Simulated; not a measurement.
# Vibrational modes of TiAl₃

TiAl₃, tetragonal, space group I4/mmm (No. 139), a = 3.778 Å and c = 8.485 Å. The arrows show how the atoms move in three of the vibrations at the zone centre; half a period later all arrows turn round. Modes computed with LDA by linear response (a plane-wave cutoff of 420 eV and 16 × 16 × 16 k-points), at the computed lattice constants.

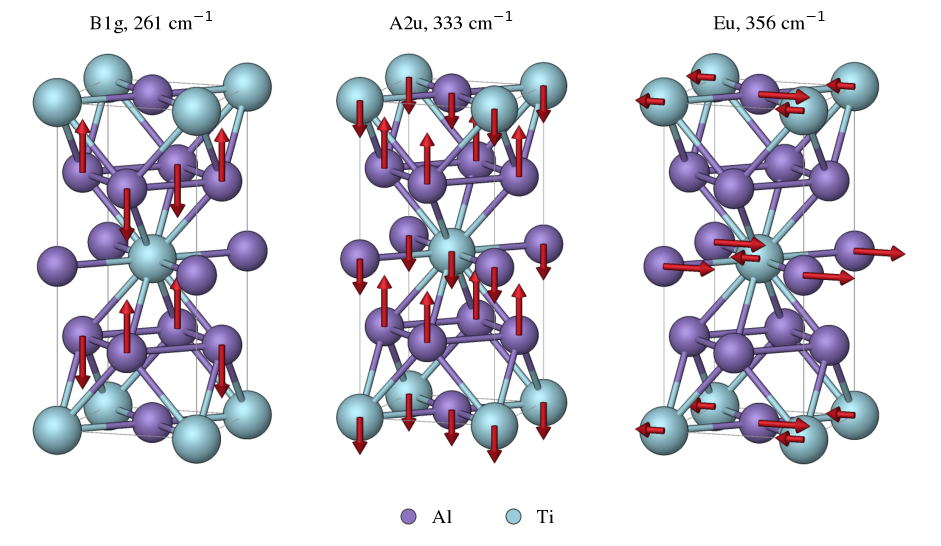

The B1g mode at 261 cm⁻¹: only Al atoms move. The A2u mode at 333 cm⁻¹: Al has 73 % of the kinetic energy. The Eu mode at 356 cm⁻¹ is twofold, so the motion can also point elsewhere; in it Al has 64 % of the kinetic energy.

The run says nothing on whether this crystal structure is the stable one.

Cost of the run (DFPT phonons, LDA, TiAl3, 4 atoms, k-mesh 16×16×16, cutoff 420 eV): 57 s of wall time on 4 threads of Intel Xeon 6975P-C (Granite Rapids), shared host.
